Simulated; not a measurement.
# Atoms in Hf₂Si

Hf₂Si in the tetragonal space group I4/mcm; a = 6.559 Å and c = 5.168 Å. The picture shows the structure after relaxing cell and atoms with r²SCAN.

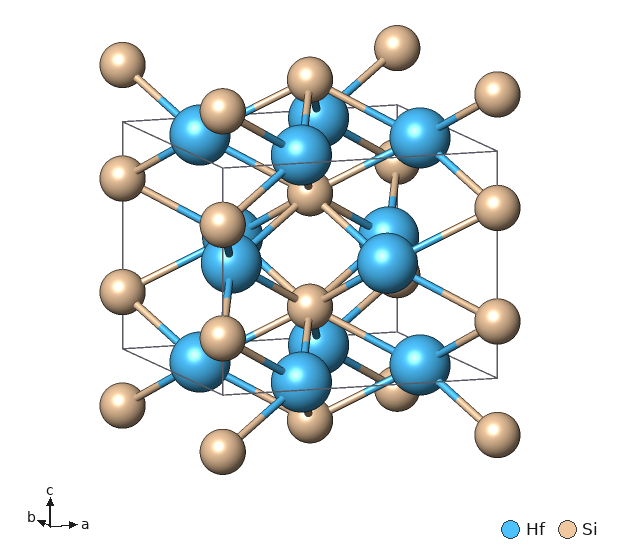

The frame is the conventional cell. Atoms beyond the cell are drawn where they complete the neighbours of those inside.

Around each Hf lie four Si, 2.79 Å away. Each Si is bound to eight Hf. Taken together, the bonds run through the whole crystal in three dimensions.

With 4 formula units in a cell of 222.4 Å³ the density is 11.50 g/cm³. Whether Hf₂Si takes this structure at room conditions isn't tested here.

Measured cost: 5.6 min on 1 thread of Arm Neoverse V2, shared host (cell relaxation, r2SCAN, Hf2Si, 6 atoms, k-mesh 10×10×10, cutoff 500 eV).
